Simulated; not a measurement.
**La2S3: the cell at several levels of theory**

Cell and atoms of La2S3, database structure are relaxed in turn with PBE and r2SCAN.

Program: an electronic-structure code. PAW datasets, plane waves, zero pressure. Spin-unpolarised throughout; all numbers are computed.

## Step 1: The cell

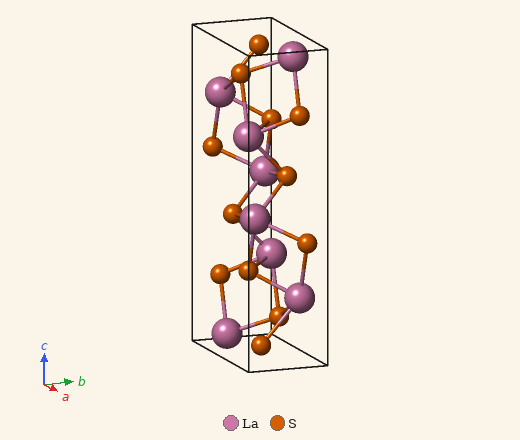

The cell seen slightly off an axis (lanthanum pink, sulfur orange).

The structure in full:

```cif
data_structure
_symmetry_space_group_name_H-M 'Pnma'
_symmetry_Int_Tables_number 62
_cell_length_a 7.6278
_cell_length_b 4.1583
_cell_length_c 15.8954
_cell_angle_alpha 90.000
_cell_angle_beta 90.000
_cell_angle_gamma 90.000
_cell_volume 504.19
loop_
_atom_site_label
_atom_site_type_symbol
_atom_site_symmetry_multiplicity
_atom_site_Wyckoff_symbol
_atom_site_fract_x
_atom_site_fract_y
_atom_site_fract_z
_atom_site_occupancy
La1 La 4 c 0.14618 0.25000 0.79525 1
La2 La 4 c 0.76424 0.25000 0.45585 1
S1 S 4 c 0.37122 0.25000 0.43299 1
S2 S 4 c 0.14568 0.25000 0.21957 1
S3 S 4 c 0.48825 0.75000 0.10950 1
```

## Step 2: PBE: cell and atoms

Input file input.yaml:

```yaml
crystal:
  lattice:
    - [7.62781072, 0.0, 0.0]
    - [0.0, 4.15834987, 0.0]
    - [0.0, 0.0, 15.89540251]
  atoms:
    - { symbol: La, position: [0.14618366, 0.25, 0.79524982] }
    - { symbol: La, position: [0.85381634, 0.75, 0.20475018] }
    - { symbol: La, position: [0.64618366, 0.25, 0.70475018] }
    - { symbol: La, position: [0.35381634, 0.75, 0.29524982] }
    - { symbol: La, position: [0.76424085, 0.25, 0.45584867] }
    - { symbol: La, position: [0.23575915, 0.75, 0.54415133] }
    - { symbol: La, position: [0.26424085, 0.25, 0.04415133] }
    - { symbol: La, position: [0.73575915, 0.75, 0.95584867] }
    - { symbol: S, position: [0.37121673, 0.25, 0.43299293] }
    - { symbol: S, position: [0.62878327, 0.75, 0.56700707] }
    - { symbol: S, position: [0.87121673, 0.25, 0.06700707] }
    - { symbol: S, position: [0.12878327, 0.75, 0.93299293] }
    - { symbol: S, position: [0.14568453, 0.25, 0.21956614] }
    - { symbol: S, position: [0.85431547, 0.75, 0.78043386] }
    - { symbol: S, position: [0.64568453, 0.25, 0.28043386] }
    - { symbol: S, position: [0.35431547, 0.75, 0.71956614] }
    - { symbol: S, position: [0.48824524, 0.75, 0.10949917] }
    - { symbol: S, position: [0.51175476, 0.25, 0.89050083] }
    - { symbol: S, position: [0.98824524, 0.75, 0.39050083] }
    - { symbol: S, position: [0.01175476, 0.25, 0.60949917] }
kpoints:
  mp_grid: { grid: [4, 6, 2] }
hamiltonian:
  xc: pbe
scf:
  occupations: { method: fermi_dirac, width: 0.02 }
relax:
  f_tol: 0.005
  cell: {}
```

Log:

```text
Engine: dft, x86_64-unknown-linux-gnu
Pseudopotentials: kind: paw
Pseudopotential: La, paw, valence charge 11, recommended cutoff 420 eV (normal), La.paw
Pseudopotential: S, paw, valence charge 6, recommended cutoff 420 eV (normal), S.paw
Functional definition: PBE
  parameter kappa = 0.804
  parameter beta = 0.06672455060314922
  exchange = pbe_x(kappa = kappa, mu = beta*pi^2/3)
  correlation = pbe_c(beta = beta)
Crystal: 20 atoms, lattice volume = 504.188 Å³
Basis set: ecut = 420 eV, 9845 PW (Γ), exchange–correlation on 108×60×216 points (8 copies of the dense FFT grid, shifted against one another)
Bands: 100, of which v1, the nominal top of the filled ones, is band 80 counted from 1 (79 counted from 0)
Symmetry: 8 space group operations
Space group: Pnma (ITA 62), of the structure as read, at distance tolerance 8.0e-5 Å
k-points: 24 of 48
Non-local potential: La, projectors of the file, l = 0: 3, l = 1: 2, l = 2: 2, l = 3: 3
Non-local potential: S, projectors of the file, l = 0: 2, l = 1: 2, l = 2: 2
PAW form: soft (Blöchl's): semilocal exchange-correlation on the pseudo side does not see the compensation charge
PAW one-centre angular grid: La, 590 points (default); XC on 64 Gauss nodes
PAW one-centre angular grid: S, 110 points (default); XC on 64 Gauss nodes
Initial density: superposition of atomic densities (neutral atoms: chi_scale 0, normalization atom), corrected by the library's trained network
Initial wavefunctions: pseudopotential atomic-orbital guess
Functional: x = pbe(κ = 0.804, μ = 0.2195149727645171), c = pbe(β = 0.06672455060314922)
SCF iter   1: F=—  HF=-60869.629409 eV  |F-HF|=—  |Δ(HF+E_count)|=         —  Δρ=3.09e-3  dr2=2.80e-2  ethr=1.77e-3  ⟨swp⟩=7.6  Hψ=11187  notcnv=0  defer=18
preconditioner: auto → Resta (q_TF=auto, 2.253 Å⁻¹)  ε∞=4.5  [insulator: Δε(μ)=1.058 eV  Ē_g=10.564 eV  σ=0.020 eV  W_gap=1.00  n_scr=96 (ndim 8)  ℏωp=19.8 eV  f_vac=0.000  D(μ)=0.00/eV (n_scr^D=0)  ε∞_Penn≈4.5]
SCF iter   2: F=—  HF=-60869.620332 eV  |F-HF|=—  |Δ(HF+E_count)|=   9.08e-3  Δρ=1.73e-3  dr2=6.37e-3  ethr=1.75e-5  ⟨swp⟩=3.0  Hψ=4887  notcnv=0  defer=362
SCF iter   3: F=—  HF=-60869.626618 eV  |F-HF|=—  |Δ(HF+E_count)|=   6.29e-3  Δρ=3.43e-4  dr2=5.31e-4  ethr=3.98e-6  ⟨swp⟩=2.4  Hψ=4068  notcnv=0  defer=362
SCF iter   4: F=—  HF=-60869.626859 eV  |F-HF|=—  |Δ(HF+E_count)|=   2.41e-4  Δρ=7.74e-5  dr2=2.95e-5  ethr=3.32e-7  ⟨swp⟩=2.9  Hψ=4040  notcnv=0  defer=362
SCF iter   5: F=—  HF=-60869.626932 eV  |F-HF|=—  |Δ(HF+E_count)|=   7.31e-5  Δρ=2.44e-5  dr2=3.66e-6  ethr=1.85e-8  ⟨swp⟩=2.7  Hψ=3663  notcnv=0  defer=362
SCF iter   6: F=—  HF=-60869.626934 eV  |F-HF|=—  |Δ(HF+E_count)|=   2.50e-6  Δρ=5.77e-6  dr2=2.53e-7  ethr=2.29e-9  ⟨swp⟩=2.6  Hψ=3642  notcnv=0  defer=362
SCF iter   7: F=-60869.626934 eV  HF=-60869.626934 eV  |F-HF|=6.51e-9  |Δ(HF+E_count)|=   1.19e-7  Δρ=1.79e-6  dr2=3.31e-8  ethr=6.25e-11  ⟨swp⟩=4.4  Hψ=8273  notcnv=0
SCF 1 converged in 7 iterations: F = -60869.626934 eV  dr2 = 3.31e-8
relax step   1: F+E_penalty+E_count = -60869.62693426 eV  Δ(F+E_penalty+E_count) = +0.000e0 eV  max|allowed force component| = 3.347e-2 eV/Å  Δτ_max = 0.0000 Å  P = +0.033 GPa  Ω = 504.188 Å³  (7 SCF iters, dr2 threshold 1.00e-7 eV, accepted)
[... 12 lines left out ...]
relax step   2: F+E_penalty+E_count = -60869.62579134 eV  Δ(F+E_penalty+E_count) = +1.143e-3 eV  max|allowed force component| = 5.680e-2 eV/Å  Δτ_max = 0.0148 Å  P = -0.074 GPa  Ω = 504.843 Å³  energy of the carried Pulay correction = -1.385e-5 eV  (6 SCF iters, dr2 threshold 7.00e-8 eV, rejected (line search))
[... 12 lines left out ...]
relax step   3: F+E_penalty+E_count = -60869.62778552 eV  Δ(F+E_penalty+E_count) = -8.513e-4 eV  max|allowed force component| = 3.225e-3 eV/Å  Δτ_max = 0.0062 Å  P = -0.002 GPa  Ω = 504.381 Å³  energy of the carried Pulay correction = -4.073e-6 eV  (8 SCF iters, accepted)
[... 9 lines left out ...]
relax step   4: F+E_penalty+E_count = -60869.62779045 eV  Δ(F+E_penalty+E_count) = -4.932e-6 eV  max|allowed force component| = 3.224e-3 eV/Å  Δτ_max = 0.0000 Å  P = -0.002 GPa  Ω = 504.381 Å³  stress off target by 4.62e-3 GPa  SCF on the basis re-selected at this cell (its energy is not comparable with the rows above)  (4 SCF iters)
basis re-selected at this cell: Δ(F+E_penalty+E_count) = -4.932e-6 eV, ΔP = -0.000 GPa vs the last step (what re-selecting the basis moved, of the pressure what is left beyond the Pulay correction that the steps carried, after the strain that the cell walked since its last selection, with what the two solves' SCF thresholds leave and, on support functions, any second-order correction that the steps lacked; it is no measure of the basis error at this ecutwfc). This SCF's stress stands 4.62e-3 GPa from its target on what of the cell is left free (relax.cell.stress_tol is 5.00e-2 GPa) and its largest allowed force component is 3.22e-3 eV/Å (relax.f_tol is 5.00e-3 eV/Å): within both
SCF converged after 4 iterations
Free energy (F): -60869.627790 eV
Harris-Foulkes:  -60869.627790 eV  (|F-HF|=3.20e-10)
Internal energy: -60869.627790 eV  (E = F + TS)
E sigma→0 (E₀):  -60869.627790 eV
Fermi energy:    8.898331 eV
--- Per-component energies (eV) ---
  E_band       = -290.676782
  E_kinetic    = 2817.578308
  E_local      = -3826.093333  (includes V_loc(G=0)·N_el)
  E_nonlocal   = 1111.232474
  E_hartree    = 1210.940625
  E_xc         = -2287.285870
  E_vxc        = -2238.993640  (∫ρ·V_xc dr)
  E_paw        = -50541.344560  (= ΣΔE_a)
  E_vpaw       = -576.281874  (= ΣTr[D̂ρ^β])
  E_aug_tail   = 0.000018  (compensation charges beyond the density's cutoff)
  E_ewald      = -9354.655452
  E_smearing   = -0.000000  (= −TS)
  E_closure    = 0.000000  (closes the sum)
  Σ components = -60869.627790   (vs F -60869.627790, Δ=0.00e0)
--- Forces (eV/Å), atoms counted from 1 ---
  atom   1  La    -0.00068951     0.00000000    -0.00168772
  atom   2  La     0.00068951     0.00000000     0.00168772
  atom   3  La    -0.00068951     0.00000000     0.00168772
  atom   4  La     0.00068951     0.00000000    -0.00168772
  atom   5  La    -0.00321893     0.00000000     0.00322440
  atom   6  La     0.00321893     0.00000000    -0.00322440
  atom   7  La    -0.00321893     0.00000000    -0.00322440
  atom   8  La     0.00321893     0.00000000     0.00322440
  atom   9  S      0.00257074     0.00000000     0.00241881
  atom  10  S     -0.00257074     0.00000000    -0.00241881
  atom  11  S      0.00257074     0.00000000    -0.00241881
  atom  12  S     -0.00257074     0.00000000     0.00241881
  atom  13  S      0.00049842     0.00000000     0.00092165
  atom  14  S     -0.00049842     0.00000000    -0.00092165
  atom  15  S      0.00049842     0.00000000    -0.00092165
  atom  16  S     -0.00049842     0.00000000     0.00092165
  atom  17  S      0.00137173     0.00000000    -0.00045438
  atom  18  S     -0.00137173    -0.00000000     0.00045438
  atom  19  S      0.00137173     0.00000000     0.00045438
  atom  20  S     -0.00137173    -0.00000000    -0.00045438
  max |Σ_I F_I| component: 4.34e-19 eV/Å
--- Stress (GPa, compression-positive) ---
       -0.004138       0.000000       0.000000
        0.000000       0.001704       0.000000
        0.000000       0.000000      -0.004624
  P = ⅓ Tr σ = -0.0024 GPa (-0.024 kbar)
--- Band table (eV; the first three rows and the last of 24) ---
  k-point 0: bands = ["-23.3703", "-23.3696", "-23.3408", "-23.3407", "-23.0200", "-23.0194", "-23.0032", "-23.0030", "-7.6436", "-7.6409", "-7.4288", "-7.3770", "-7.2651", "-7.2442", "-7.0987", "-7.0767", "-7.0583", "-6.9809", "-6.9697", "-6.9629", "-6.9557", "-6.8921", "-6.8914", "-6.8677", "-6.7876", "-6.7746", "-6.7083", "-6.6997", "-6.6951", "-6.6938", "-6.6486", "-6.6475", "-3.4557", "-3.0449", "-2.8231", "-2.5145", "-2.4589", "-2.3574", "-2.3066", "-2.2383", "-2.2013", "-2.0441", "-1.9576", "-1.8863", "4.7317", "4.8418", "5.1800", "5.4259", "5.5032", "5.8292", "5.8416", "5.8456", "5.9961", "6.0214", "6.1476", "6.1777", "6.3167", "6.4359", "6.4787", "6.5494", "6.5821", "6.6369", "6.6646", "6.7109", "6.7794", "6.9944", "7.0222", "7.1094", "7.1611", "7.2189", "7.2349", "7.4660", "7.4968", "7.5843", "7.6324", "7.8512", "7.9092", "7.9138", "8.3522", "8.3763", "9.4111", "10.0646", "10.3602", "10.7218", "10.8820", "10.9233", "11.0082", "11.0709", "11.1642", "11.2133", "11.2485", "11.2684", "11.2693", "11.3004", "11.3065", "11.3100", "11.3699", "11.3799", "11.3986", "11.4147"]
[... 3 lines left out ...]
--- Relaxed structure (3 steps of the walk, 2 accepted, 1 SCFs on fresh bases) ---
  F+E_penalty+E_count = -60869.62779045 eV   max|allowed force component| = 3.224e-3 eV/Å   (the final SCF, on the basis selected at the relaxed cell)
  cell:  # Å, volume = 504.3807 Å³
    - [7.622929309463742, 0.0, 0.0]
    - [0.0, 4.1625111460388515, 0.0]
    - [0.0, 0.0, 15.895753830090712]
  atoms:
    - { symbol: La, position: [0.14649269779055452, 0.25, 0.7950035765961476] }
    - { symbol: La, position: [0.8535073022094455, 0.75, 0.20499642340385232] }
    - { symbol: La, position: [0.6464926977905547, 0.25, 0.7049964234038523] }
    - { symbol: La, position: [0.3535073022094456, 0.75, 0.2950035765961476] }
    - { symbol: La, position: [0.7640665698309519, 0.25, 0.4560470483178516] }
    - { symbol: La, position: [0.2359334301690483, 0.75, 0.5439529516821484] }
    - { symbol: La, position: [0.2640665698309517, 0.25, 0.04395295168214837] }
    - { symbol: La, position: [0.7359334301690483, 0.75, 0.9560470483178516] }
    - { symbol: S, position: [0.3712349370884658, 0.25, 0.4326049567330907] }
    - { symbol: S, position: [0.6287650629115343, 0.75, 0.5673950432669093] }
    - { symbol: S, position: [0.8712349370884658, 0.25, 0.06739504326690933] }
    - { symbol: S, position: [0.12876506291153433, 0.75, 0.9326049567330907] }
    - { symbol: S, position: [0.14534114943003537, 0.25, 0.21956638172410828] }
    - { symbol: S, position: [0.8546588505699647, 0.75, 0.780433618275892] }
    - { symbol: S, position: [0.6453411494300354, 0.25, 0.2804336182758917] }
    - { symbol: S, position: [0.35465885056996466, 0.75, 0.7195663817241081] }
    - { symbol: S, position: [0.4881071511836156, 0.75, 0.10942148670741365] }
    - { symbol: S, position: [0.5118928488163845, 0.25, 0.8905785132925864] }
    - { symbol: S, position: [0.9881071511836157, 0.75, 0.3905785132925864] }
    - { symbol: S, position: [0.011892848816384484, 0.25, 0.6094214867074137] }
```

Run time: 11 s. Hardware: 1 × NVIDIA H100 80GB HBM3 with 2 threads of AMD EPYC 7R13 (Zen 3), shared host; peak host memory 1.3 GiB.

Step by step:

```csv
step,energy change (meV/atom),largest force (eV/Å),pressure (GPa),volume (Å³/atom)
1,0.0,0.0335,0.03,25.209
2*,0.1,0.0568,-0.07,25.242
3,0.0,0.0032,0.00,25.219
4,0.0,0.0032,0.00,25.219
```

A star marks a trial step that the optimiser took back.

The table lists every geometry solved, with passes on a fresh basis, whose energies don't compare exactly with the rows above.

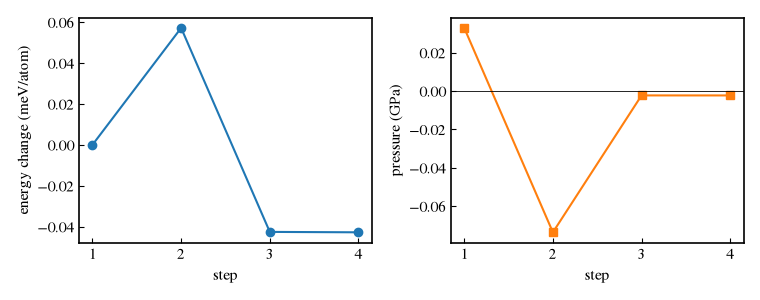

Energy (left) and pressure (right) by step.

```
                       before   after   change
                a (Å)   7.628   7.623  -0.06 %
                b (Å)   4.158   4.163  +0.10 %
                c (Å)  15.895  15.896  +0.00 %
     volume (Å³/atom)  25.209  25.219  +0.04 %
shortest distance (Å)   2.879   2.879  -0.02 %
          space group    Pnma    Pnma     same
```

(Part 1 of 2 ends here.)
